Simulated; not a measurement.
# Reflection and absorption of BaTe

BaTe (space group Fm3̄m, No. 225), with a = 6.820 Å. The response was computed with PBE, for independent particles, on a mesh of 12 × 12 × 12 k-points, with Gaussian lines of 0.25 eV full width. The curves follow from the dielectric function.

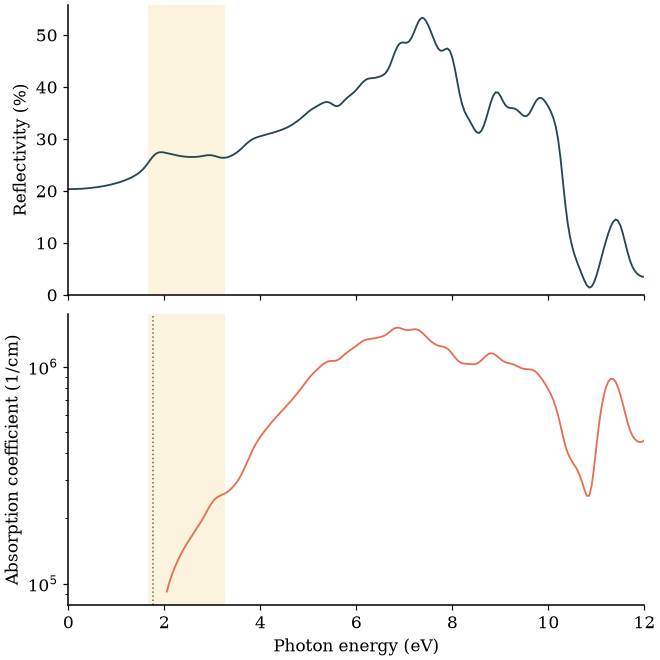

At normal incidence a surface in air reflects 21.5 % of light of 1.0 eV. In the range shown reflectivity peaks at 7.3 eV with 53 %. The dotted line marks the smallest vertical gap on the mesh, 1.77 eV. The absorption curve is drawn from 2.0 eV on, since nearer the gap the width of the lines shapes it. At 3.0 eV the coefficient is 240000 per cm, so the intensity falls to 1/e within 42.0 nm. Visible light is shaded.

The attraction between electron and hole is left out; it would move strength to lower energies. Local fields are left out too. The smallest gap of all, 1.43 eV on the mesh, is indirect; the weak absorption that sets in there needs phonons and is missing here. PBE as a rule gives too small a gap, while the missing spin–orbit coupling, sizeable for Te, as a rule widens it.

Measured cost: 14 s on 4 threads of Arm Neoverse V2, shared host (SCF and optical response, PBE, BaTe, 2 atoms, k-mesh 6×6×6, cutoff 420 eV, dense mesh 12×12×12).
